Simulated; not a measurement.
# HoHgF4: one candidate of a structure search, part 2 of 4

Aim: relax a trial structure of HoHgF4 and see where it ends.

DFT PBE, scalar-relativistic, plane waves, PAW; 4f electrons in the core of a trivalent norm-conserving potential. The steps go on from the part before.

## (3) A loose first relaxation

File input.yaml:

```yaml
crystal:
  lattice:
    - [3.63191581, -3.69458092, 0.0]
    - [3.63191581, 3.69458092, 0.0]
    - [0.0, 0.0, 3.39491218]
  atoms:
    - { symbol: Ho, position: [0.0, 0.0, 0.0] }
    - { symbol: Hg, position: [0.5, 0.5, 0.5] }
    - { symbol: F, position: [0.69180202, 0.69180202, 0.0] }
    - { symbol: F, position: [0.798437, 0.201563, 0.5] }
    - { symbol: F, position: [0.201563, 0.798437, 0.5] }
    - { symbol: F, position: [0.30819798, 0.30819798, 0.0] }
basis:
  ecutwfc: 690
kpoints:
  mp_grid: { grid: [4, 4, 6] }
hamiltonian:
  xc: pbe
  pseudopotentials:
    kind: paw
    paw: { Ho: "pseudopotentials/pbe/nc/lanthanide_3plus/Ho.nc.paw" }
scf:
  occupations: { method: gaussian, width: 0.1 }
  lower_state_search: "off"
output:
  forces: true
  stress: true
  eigenvalues: true
relax:
  adjacent_minimum: "off"
  f_tol: 0.04
  max_steps: 70
  cell: { stress_tol: 0.4 }
```

Started as:

```console
$ dft run input.yaml --threads 1 --pin off --max-ram 2560MiB --backend cpu --events-out ev --progress --plain --runs-dir out
```

Output:

```text
Warning: RAYON_NUM_THREADS=1 ignored (pool sized by the plan → 1); use --threads N
Ho: read from a norm-conserving record beside PAW files; such a site has no one-centre terms, and under a hybrid no exact exchange with its core (scaled_semilocal), whatever hamiltonian.pseudopotentials.frozen_core_exchange says
Engine: dft, x86_64-unknown-linux-gnu
Pseudopotentials: kind: paw
Pseudopotential: Ho, nc, valence charge 11, recommended cutoff 680.284656 eV (normal), <dir>
Pseudopotential: Hg, paw, valence charge 20, recommended cutoff 420 eV (normal), Hg.paw
Pseudopotential: F, paw, valence charge 7, recommended cutoff 420 eV (normal), F.paw
Functional definition: PBE
  parameter kappa = 0.804
  parameter beta = 0.06672455060314922
  exchange = pbe_x(kappa = kappa, mu = beta*pi^2/3)
  correlation = pbe_c(beta = beta)
Crystal: 6 atoms, lattice volume = 91.109 Å³
Basis set: ecut = 690 eV, 3743 PW (Γ), exchange–correlation on 90×90×60 points (8 copies of the dense FFT grid, shifted against one another)
Bands: 36, of which v1, the nominal top of the filled ones, is band 30 counted from 1 (29 counted from 0)
Symmetry: 8 space group operations
Space group: Cmmm (ITA 65), of the structure as read, at distance tolerance 4.5e-5 Å
k-points: 28 of 96
Non-local potential: Ho, projectors of the file, l = 0: 2, l = 1: 2, l = 2: 2, l = 3: 1
Non-local potential: Hg, projectors of the file, l = 0: 3, l = 1: 2, l = 2: 2, l = 3: 1
Non-local potential: F, projectors of the file, l = 0: 2, l = 1: 2, l = 2: 1
PAW form: soft (Blöchl's): semilocal exchange-correlation on the pseudo side does not see the compensation charge
PAW one-centre angular grid: Hg, 590 points (default); XC on 64 Gauss nodes
PAW one-centre angular grid: F, 110 points (default); XC on 64 Gauss nodes
Initial density: superposition of atomic densities (chi_scale 0.1, normalization cell, long waves kept (reshape's long-wave potential 0.02 eV rms))
Initial wavefunctions: pseudopotential atomic-orbital guess
Functional: x = pbe(κ = 0.804, μ = 0.2195149727645171), c = pbe(β = 0.06672455060314922)
SCF iter   1: F=—  HF=-18258.961788 eV  |F-HF|=—  |Δ(HF+E_count)|=         —  Δρ=1.62e-1  dr2=2.24e1  ethr=3.10e-3  ⟨swp⟩=6.1  Hψ=4019  notcnv=0
preconditioner: auto → Resta (q_TF=auto, 2.538 Å⁻¹)  ε∞=4.8  [insulator: Δε(μ)=0.268 eV  Ē_g=13.119 eV  σ=0.100 eV  W_gap=0.94  n_scr=30 (ndim 8)  ℏωp=25.5 eV  f_vac=0.073  D(μ)=0.20/eV (n_scr^D=0)  ε∞_Penn≈4.8]
SCF iter   2: F=—  HF=-18252.470549 eV  |F-HF|=—  |Δ(HF+E_count)|=    6.49e0  Δρ=5.24e-2  dr2=2.37e0  ethr=3.10e-3  ⟨swp⟩=4.2  Hψ=2619  notcnv=0  defer=42
SCF iter   3: F=—  HF=-18251.883949 eV  |F-HF|=—  |Δ(HF+E_count)|=   5.87e-1  Δρ=1.91e-2  dr2=4.97e-1  ethr=3.10e-3  ⟨swp⟩=2.4  Hψ=1937  notcnv=0  defer=56
SCF iter   4: F=—  HF=-18251.774208 eV  |F-HF|=—  |Δ(HF+E_count)|=   1.10e-1  Δρ=7.27e-3  dr2=6.30e-2  ethr=8.42e-4  ⟨swp⟩=3.1  Hψ=1980  notcnv=0  defer=56
SCF iter   5: F=—  HF=-18251.768419 eV  |F-HF|=—  |Δ(HF+E_count)|=   5.79e-3  Δρ=1.53e-3  dr2=3.84e-3  ethr=1.07e-4  ⟨swp⟩=2.3  Hψ=1873  notcnv=0  defer=53
SCF iter   6: F=—  HF=-18251.770533 eV  |F-HF|=—  |Δ(HF+E_count)|=   2.11e-3  Δρ=1.06e-3  dr2=7.05e-4  ethr=6.51e-6  ⟨swp⟩=2.0  Hψ=1648  notcnv=0  defer=53
SCF iter   7: F=—  HF=-18251.770734 eV  |F-HF|=—  |Δ(HF+E_count)|=   2.01e-4  Δρ=6.24e-4  dr2=2.25e-4  ethr=1.20e-6  ⟨swp⟩=2.0  Hψ=1651  notcnv=0  defer=53
SCF iter   8: F=—  HF=-18251.770748 eV  |F-HF|=—  |Δ(HF+E_count)|=   1.45e-5  Δρ=1.24e-4  dr2=1.42e-5  ethr=3.82e-7  ⟨swp⟩=2.0  Hψ=1598  notcnv=0  defer=53
SCF iter   9: F=—  HF=-18251.770930 eV  |F-HF|=—  |Δ(HF+E_count)|=   1.82e-4  Δρ=3.04e-5  dr2=7.18e-7  ethr=2.41e-8  ⟨swp⟩=2.0  Hψ=1612  notcnv=0  defer=53
SCF iter  10: F=-18251.770931 eV  HF=-18251.770931 eV  |F-HF|=1.79e-8  |Δ(HF+E_count)|=   8.72e-7  Δρ=4.09e-6  dr2=1.74e-8  ethr=1.69e-10  ⟨swp⟩=13.5  Hψ=5903  notcnv=0
SCF 1 converged in 10 iterations: F = -18251.770931 eV  dr2 = 1.74e-8
relax step   1: F+E_penalty+E_count = -18251.77093062 eV  Δ(F+E_penalty+E_count) = +0.000e0 eV  max|allowed force component| = 3.904e0 eV/Å  Δτ_max = 0.0000 Å  P = +19.133 GPa  Ω = 91.109 Å³  (10 SCF iters, dr2 threshold 1.00e-7 eV, accepted)
Crystal: 6 atoms, lattice volume = 100.485 Å³
Basis set: ecut = 690 eV, 4137 PW (Γ), exchange–correlation on 90×90×60 points (8 copies of the dense FFT grid, shifted against one another)
Initial density: handed on by an earlier stage of this run
Initial wavefunctions: those handed on with the density
iter 1 solved again at ethr=5.93e-4 eV; its pass at ethr=3.10e-3 eV (dr2=3.50e-1 eV) is discarded
SCF iter   1: F=—  HF=-18254.249325 eV  |F-HF|=—  |Δ(HF+E_count)|=         —  Δρ=2.32e-2  dr2=3.51e-1  ethr=5.93e-4  ⟨swp⟩=1.6  Hψ=5575  notcnv=0
preconditioner: auto → Resta (q_TF=auto, 2.497 Å⁻¹)  ε∞=3.8  [insulator: Δε(μ)=0.383 eV  Ē_g=15.457 eV  σ=0.100 eV  W_gap=0.99  n_scr=30 (ndim 8)  ℏωp=25.9 eV  f_vac=0.186  D(μ)=0.02/eV (n_scr^D=0)  ε∞_Penn≈3.8]
SCF iter   2: F=—  HF=-18254.139141 eV  |F-HF|=—  |Δ(HF+E_count)|=   1.10e-1  Δρ=1.07e-2  dr2=7.35e-2  ethr=5.93e-4  ⟨swp⟩=2.2  Hψ=1720  notcnv=0
SCF iter   3: F=—  HF=-18254.116552 eV  |F-HF|=—  |Δ(HF+E_count)|=   2.26e-2  Δρ=3.20e-3  dr2=7.05e-3  ethr=1.25e-4  ⟨swp⟩=2.0  Hψ=1845  notcnv=0  defer=13
SCF iter   4: F=—  HF=-18254.115239 eV  |F-HF|=—  |Δ(HF+E_count)|=   1.31e-3  Δρ=1.13e-3  dr2=8.17e-4  ethr=1.20e-5  ⟨swp⟩=2.1  Hψ=1707  notcnv=0  defer=14
SCF iter   5: F=—  HF=-18254.115232 eV  |F-HF|=—  |Δ(HF+E_count)|=   6.44e-6  Δρ=3.03e-4  dr2=9.40e-5  ethr=1.38e-6  ⟨swp⟩=2.0  Hψ=1610  notcnv=0  defer=14
SCF iter   6: F=—  HF=-18254.115179 eV  |F-HF|=—  |Δ(HF+E_count)|=   5.38e-5  Δρ=1.46e-4  dr2=1.62e-5  ethr=1.59e-7  ⟨swp⟩=2.1  Hψ=1617  notcnv=0  defer=14
SCF iter   7: F=—  HF=-18254.115186 eV  |F-HF|=—  |Δ(HF+E_count)|=   7.54e-6  Δρ=8.56e-5  dr2=4.93e-6  ethr=2.74e-8  ⟨swp⟩=2.1  Hψ=1662  notcnv=0  defer=14
SCF iter   8: F=-18254.115187 eV  HF=-18254.115187 eV  |F-HF|=2.10e-7  |Δ(HF+E_count)|=   7.74e-7  Δρ=1.22e-5  dr2=1.75e-7  ethr=1.02e-9  ⟨swp⟩=8.7  Hψ=5472  notcnv=0
SCF 2 converged in 8 iterations: F = -18254.115187 eV  dr2 = 1.75e-7
relax step   2: F+E_penalty+E_count = -18254.11518712 eV  Δ(F+E_penalty+E_count) = -2.344e0 eV  max|allowed force component| = 1.216e0 eV/Å  Δτ_max = 0.1768 Å  P = +7.074 GPa  Ω = 100.485 Å³  energy of the carried Pulay correction = -5.410e-4 eV  (8 SCF iters, dr2 threshold 6.00e-7 eV, accepted)
Crystal: 6 atoms, lattice volume = 107.702 Å³
Basis set: ecut = 690 eV, 4459 PW (Γ), exchange–correlation on 90×90×60 points (8 copies of the dense FFT grid, shifted against one another)
iter 1 solved again at ethr=2.41e-4 eV; its pass at ethr=3.10e-3 eV (dr2=1.42e-1 eV) is discarded
SCF iter   1: F=—  HF=-18254.695756 eV  |F-HF|=—  |Δ(HF+E_count)|=         —  Δρ=1.48e-2  dr2=1.43e-1  ethr=2.41e-4  ⟨swp⟩=2.0  Hψ=5825  notcnv=0
preconditioner: auto → Resta (q_TF=auto, 2.468 Å⁻¹)  ε∞=3.7  [insulator: Δε(μ)=0.398 eV  Ē_g=15.339 eV  σ=0.100 eV  W_gap=0.99  n_scr=30 (ndim 8)  ℏωp=25.0 eV  f_vac=0.223  D(μ)=0.01/eV (n_scr^D=0)  ε∞_Penn≈3.7]
SCF iter   2: F=—  HF=-18254.649165 eV  |F-HF|=—  |Δ(HF+E_count)|=   4.66e-2  Δρ=6.67e-3  dr2=2.58e-2  ethr=2.41e-4  ⟨swp⟩=2.0  Hψ=1716  notcnv=0
SCF iter   3: F=—  HF=-18254.641060 eV  |F-HF|=—  |Δ(HF+E_count)|=   8.10e-3  Δρ=2.32e-3  dr2=3.74e-3  ethr=4.37e-5  ⟨swp⟩=2.0  Hψ=1682  notcnv=0  defer=2
SCF iter   4: F=—  HF=-18254.640353 eV  |F-HF|=—  |Δ(HF+E_count)|=   7.07e-4  Δρ=7.44e-4  dr2=3.76e-4  ethr=6.34e-6  ⟨swp⟩=2.1  Hψ=1615  notcnv=0  defer=2
SCF iter   5: F=—  HF=-18254.640625 eV  |F-HF|=—  |Δ(HF+E_count)|=   2.73e-4  Δρ=2.25e-4  dr2=4.82e-5  ethr=6.37e-7  ⟨swp⟩=2.1  Hψ=1685  notcnv=0  defer=2
SCF iter   6: F=—  HF=-18254.640643 eV  |F-HF|=—  |Δ(HF+E_count)|=   1.77e-5  Δρ=1.16e-4  dr2=1.18e-5  ethr=8.17e-8  ⟨swp⟩=2.1  Hψ=1633  notcnv=0  defer=2
SCF iter   7: F=—  HF=-18254.640647 eV  |F-HF|=—  |Δ(HF+E_count)|=   4.32e-6  Δρ=5.17e-5  dr2=2.12e-6  ethr=1.99e-8  ⟨swp⟩=2.0  Hψ=1615  notcnv=0  defer=2
SCF iter   8: F=-18254.640649 eV  HF=-18254.640649 eV  |F-HF|=1.39e-7  |Δ(HF+E_count)|=   1.32e-6  Δρ=8.33e-6  dr2=9.10e-8  ethr=1.02e-9  ⟨swp⟩=8.9  Hψ=5080  notcnv=0
SCF 3 converged in 8 iterations: F = -18254.640649 eV  dr2 = 9.10e-8
relax step   3: F+E_penalty+E_count = -18254.64064882 eV  Δ(F+E_penalty+E_count) = -5.255e-1 eV  max|allowed force component| = 2.072e-1 eV/Å  Δτ_max = 0.1168 Å  P = +3.662 GPa  Ω = 107.702 Å³  energy of the carried Pulay correction = -9.229e-4 eV  (8 SCF iters, dr2 threshold 6.00e-7 eV, accepted)
[... 13 lines left out ...]
relax step   4: F+E_penalty+E_count = -18254.78249424 eV  Δ(F+E_penalty+E_count) = -1.418e-1 eV  max|allowed force component| = 2.142e-1 eV/Å  Δτ_max = 0.0574 Å  P = +0.073 GPa  Ω = 115.642 Å³  energy of the carried Pulay correction = -1.313e-3 eV  (8 SCF iters, dr2 threshold 6.00e-7 eV, accepted)
[... 12 lines left out ...]
relax step   5: F+E_penalty+E_count = -18254.79860084 eV  Δ(F+E_penalty+E_count) = -1.611e-2 eV  max|allowed force component| = 1.347e-1 eV/Å  Δτ_max = 0.0248 Å  P = +0.408 GPa  Ω = 117.217 Å³  energy of the carried Pulay correction = -1.386e-3 eV  (7 SCF iters, dr2 threshold 6.00e-7 eV, accepted)
[... 12 lines left out ...]
relax step   6: F+E_penalty+E_count = -18254.81248763 eV  Δ(F+E_penalty+E_count) = -1.389e-2 eV  max|allowed force component| = 6.637e-2 eV/Å  Δτ_max = 0.0291 Å  P = +0.061 GPa  Ω = 119.299 Å³  energy of the carried Pulay correction = -1.482e-3 eV  (7 SCF iters, dr2 threshold 6.00e-7 eV, accepted)
[... 11 lines left out ...]
relax step   7: F+E_penalty+E_count = -18254.81437881 eV  Δ(F+E_penalty+E_count) = -1.891e-3 eV  max|allowed force component| = 2.673e-3 eV/Å  Δτ_max = 0.0153 Å  P = +0.022 GPa  Ω = 120.258 Å³  energy of the carried Pulay correction = -1.526e-3 eV  (6 SCF iters, dr2 threshold 2.75e-7 eV, accepted)
Basis set: ecut = 690 eV, 5009 PW (Γ), exchange–correlation on 108×108×60 points (8 copies of the dense FFT grid, shifted against one another)
Initial wavefunctions: pseudopotential atomic-orbital guess (no wavefunctions were taken with the density)
iter 1 solved again at ethr=1.62e-7 eV; its pass at ethr=3.10e-3 eV (dr2=9.53e-5 eV) is discarded
SCF iter   1: F=—  HF=-18254.823977 eV  |F-HF|=—  |Δ(HF+E_count)|=         —  Δρ=7.90e-4  dr2=4.69e-5  ethr=1.62e-7  ⟨swp⟩=4.5  Hψ=7405  notcnv=0
preconditioner: auto → Resta (q_TF=auto, 2.423 Å⁻¹)  ε∞=3.5  [insulator: Δε(μ)=0.426 eV  Ē_g=15.070 eV  σ=0.100 eV  W_gap=1.00  n_scr=34 (ndim 8)  ℏωp=23.7 eV  f_vac=0.261  D(μ)=0.01/eV (n_scr^D=0)  ε∞_Penn≈3.5]
SCF iter   2: F=—  HF=-18254.828347 eV  |F-HF|=—  |Δ(HF+E_count)|=   4.37e-3  Δρ=4.03e-4  dr2=1.23e-5  ethr=7.95e-8  ⟨swp⟩=2.0  Hψ=1548  notcnv=0
SCF iter   3: F=—  HF=-18254.829950 eV  |F-HF|=—  |Δ(HF+E_count)|=   1.60e-3  Δρ=5.43e-5  dr2=1.78e-6  ethr=2.09e-8  ⟨swp⟩=2.0  Hψ=1723  notcnv=0
SCF iter   4: F=—  HF=-18254.830058 eV  |F-HF|=—  |Δ(HF+E_count)|=   1.08e-4  Δρ=8.38e-6  dr2=3.32e-8  ethr=3.02e-9  ⟨swp⟩=2.0  Hψ=1664  notcnv=0
SCF iter   5: F=—  HF=-18254.830058 eV  |F-HF|=—  |Δ(HF+E_count)|=   2.03e-8  Δρ=3.62e-6  dr2=8.45e-9  ethr=6.51e-12  ⟨swp⟩=8.8  Hψ=5393  notcnv=0
SCF iter   6: F=-18254.830058 eV  HF=-18254.830058 eV  |F-HF|=2.55e-11  |Δ(HF+E_count)|=  3.09e-10  Δρ=1.06e-6  dr2=8.19e-10  ethr=6.51e-12  ⟨swp⟩=5.8  Hψ=4171  notcnv=0
SCF 8 converged in 6 iterations: F = -18254.830058 eV  dr2 = 8.19e-10
relax step   8: F+E_penalty+E_count = -18254.83005833 eV  Δ(F+E_penalty+E_count) = -1.568e-2 eV  max|allowed force component| = 4.998e-3 eV/Å  Δτ_max = 0.0000 Å  P = +0.205 GPa  Ω = 120.258 Å³  stress off target by 3.19e-1 GPa  SCF on the basis re-selected at this cell (its energy is not comparable with the rows above)  (6 SCF iters)
basis re-selected at this cell: Δ(F+E_penalty+E_count) = -1.568e-2 eV, ΔP = +0.183 GPa vs the last step (what re-selecting the basis moved, of the pressure what is left beyond the Pulay correction that the steps carried, after the strain that the cell walked since its last selection, with what the two solves' SCF thresholds leave and, on support functions, any second-order correction that the steps lacked; it is no measure of the basis error at this ecutwfc). The dense FFT grid was sized anew with the basis: this SCF ran on 54×54×30 points, the steps before it on 45×45×30, so part of this shift can come from that change (see relax.cell in the input reference). This SCF's stress stands 3.19e-1 GPa from its target on what of the cell is left free (relax.cell.stress_tol is 4.00e-1 GPa) and its largest allowed force component is 5.00e-3 eV/Å (relax.f_tol is 4.00e-2 eV/Å): within both
SCF converged after 6 iterations
Free energy (F): -18254.830058 eV
Harris-Foulkes:  -18254.830058 eV  (|F-HF|=2.55e-11)
Internal energy: -18254.830012 eV  (E = F + TS)
E sigma→0 (E₀):  -18254.830035 eV
Entropy (-TS):   -0.000046 eV (-0.008 meV/atom)
Fermi energy:    4.650241 eV
--- Per-component energies (eV) ---
  E_band       = -898.042909
  E_kinetic    = 1722.733336
  E_local      = -7038.200231  (includes V_loc(G=0)·N_el)
  E_nonlocal   = 384.111859
  E_hartree    = 2806.976850
  E_xc         = -840.030567
  E_vxc        = -873.264756  (∫ρ·V_xc dr)
  E_paw        = -10747.778837  (= ΣΔE_a)
  E_vpaw       = -707.378390  (= ΣTr[D̂ρ^β])
  E_aug_tail   = 0.000873  (compensation charges beyond the density's cutoff)
  E_ewald      = -4542.643294
  E_smearing   = -0.000046  (= −TS)
  E_closure    = 0.000000  (closes the sum)
  Σ components = -18254.830058   (vs F -18254.830058, Δ=0.00e0)
--- Forces (eV/Å), atoms counted from 1 ---
  atom   1  Ho     0.00000000     0.00000000     0.00000000
  atom   2  Hg    -0.00000000     0.00000000     0.00000000
  atom   3  F      0.00499757     0.00000000     0.00000000
  atom   4  F      0.00000000     0.00132474     0.00000000
  atom   5  F      0.00000000    -0.00132474     0.00000000
  atom   6  F     -0.00499757     0.00000000     0.00000000
  max |Σ_I F_I| component: 4.34e-19 eV/Å
--- Stress (GPa, compression-positive) ---
        0.203754       0.000000       0.000000
        0.000000       0.319118       0.000000
        0.000000       0.000000       0.092566
  P = ⅓ Tr σ = 0.2051 GPa (2.051 kbar)
--- Band table (eV; the first three rows and the last of 28) ---
  k-point 0: bands = ["-108.7196", "-57.2290", "-57.2175", "-57.1711", "-43.4571", "-19.9256", "-19.5109", "-18.6812", "-18.2310", "-17.8055", "-16.6747", "-16.3203", "-1.6919", "-1.5150", "-1.1168", "-0.9480", "-0.8990", "-0.6215", "-0.4972", "0.0737", "0.1459", "0.2570", "0.3408", "0.3850", "0.9296", "1.0778", "1.1119", "1.3318", "1.5906", "3.5307", "8.8956", "9.7178", "10.4005", "10.7488", "10.8413", "10.8566"]
  k-point 1: bands = ["-108.7196", "-57.2289", "-57.2190", "-57.1710", "-43.4498", "-19.7509", "-19.5250", "-19.4997", "-17.7943", "-17.3592", "-16.9519", "-16.3154", "-1.4899", "-1.2879", "-1.0484", "-0.9480", "-0.8310", "-0.6753", "-0.5714", "-0.0912", "0.1352", "0.1585", "0.2909", "0.4377", "0.8239", "0.8891", "1.1696", "1.2574", "1.6729", "3.9632", "9.1711", "10.0083", "10.2630", "10.5054", "11.0855", "11.4220"]
  k-point 2: bands = ["-108.7196", "-57.2287", "-57.2221", "-57.1708", "-43.4352", "-20.2652", "-19.4771", "-19.2514", "-17.7684", "-17.6493", "-16.5649", "-16.3054", "-1.1819", "-1.1722", "-0.8641", "-0.8422", "-0.7477", "-0.6922", "-0.5460", "-0.3625", "-0.2602", "0.2482", "0.3118", "0.4275", "0.7742", "0.8260", "1.0537", "1.2725", "1.7996", "4.8602", "9.3316", "9.9778", "10.1318", "10.8443", "10.9130", "12.2987"]
  k-point 27: bands = ["-108.7195", "-57.2286", "-57.2236", "-57.1707", "-43.4278", "-20.5336", "-19.4683", "-18.5799", "-18.4190", "-17.7523", "-16.3004", "-16.2663", "-1.1891", "-1.0597", "-0.9876", "-0.9630", "-0.7106", "-0.6612", "-0.5880", "-0.4094", "0.0517", "0.1000", "0.1983", "0.5209", "0.9334", "0.9973", "1.0103", "1.2414", "1.8660", "5.5028", "9.0314", "9.9013", "9.9563", "10.4445", "10.5037", "12.1373"]
--- Relaxed structure (7 steps of the walk, 7 accepted, 1 SCFs on fresh bases) ---
  F+E_penalty+E_count = -18254.83005833 eV   max|allowed force component| = 4.998e-3 eV/Å   (the final SCF, on the basis selected at the relaxed cell)
  cell:  # Å, volume = 120.2576 Å³
    - [4.0481593941300815, -4.271093055880335, 0.0]
    - [4.0481593941300815, 4.271093055880335, 0.0]
    - [0.0, 0.0, 3.4776490138873006]
  atoms:
    - { symbol: Ho, position: [9.552663479701128e-19, 9.552663479701128e-19, 0.0] }
    - { symbol: Hg, position: [0.49999999999999994, 0.49999999999999994, 0.49999999999999994] }
    - { symbol: F, position: [0.7357676416570161, 0.7357676416570161, 0.0] }
    - { symbol: F, position: [0.8425341703294587, 0.15746582967054124, 0.49999999999999994] }
    - { symbol: F, position: [0.15746582967054124, 0.8425341703294587, 0.49999999999999994] }
    - { symbol: F, position: [0.264232358342984, 0.264232358342984, 0.0] }
```

Run time: 1.8 min. Hardware: 1 thread of Intel Xeon at 2.70GHz, shared host; peak memory 0.56 GiB.

Relaxation path:

```csv
step,energy from step 1 (eV/cell),largest force component (eV/Å),pressure (GPa),volume (Å³)
1,0.0000,3.9040,19.13,91.11
2,-2.3443,1.2163,7.07,100.49
3,-2.8697,0.2072,3.66,107.70
4,-3.0116,0.2142,0.07,115.64
5,-3.0277,0.1347,0.41,117.22
6,-3.0416,0.0664,0.06,119.30
7,-3.0434,0.0027,0.02,120.26
8,-3.0591,0.0050,0.21,120.26
```

Step 1 is the start. Step 8 repeats the geometry before it on a plane-wave basis chosen anew for that cell, so its energy need not be comparable with the rows above.

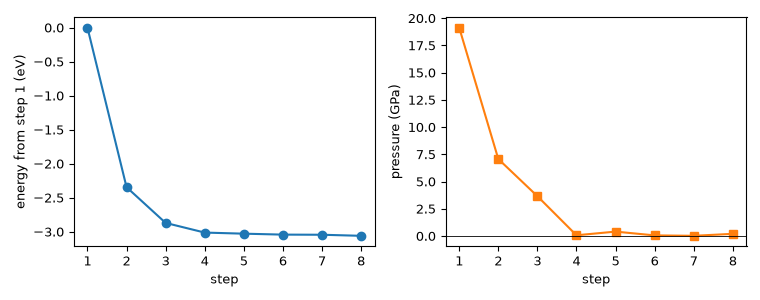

Energy and pressure along the relaxation.

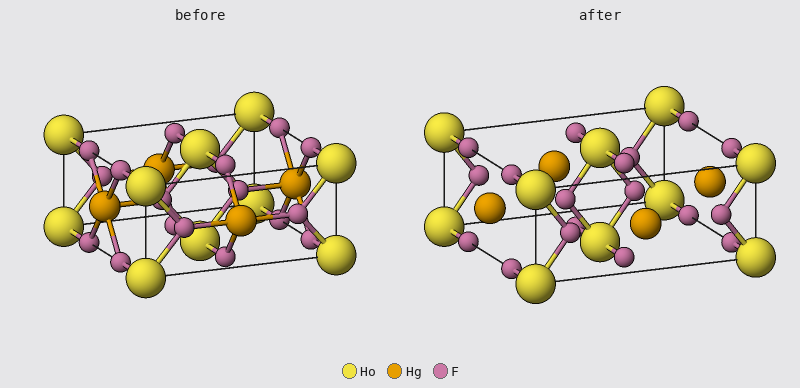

Before and after, at one scale.

Lengths and angles in the start's conventional setting:

|  | before | after | change |
| --- | --- | --- | --- |
| a (Å) | 7.264 | 8.096 | +11.5 % |
| b (Å) | 7.389 | 8.542 | +15.6 % |
| c (Å) | 3.395 | 3.478 | +2.4 % |
| volume (Å³/atom) | 15.18 | 20.04 | +32.0 % |
| shortest distance (Å) | 2.196 | 2.139 | -2.6 % |
| space group (0.01 Å) | Cmmm | Cmmm | same |

The end holds layers, chains or molecules that no bond joins, and this functional has no dispersion term, so the space between them comes out too large.

Forces and stress were held to the start's 8 operations: a distortion of lower symmetry was not tested.

[end of part 2 of 4]
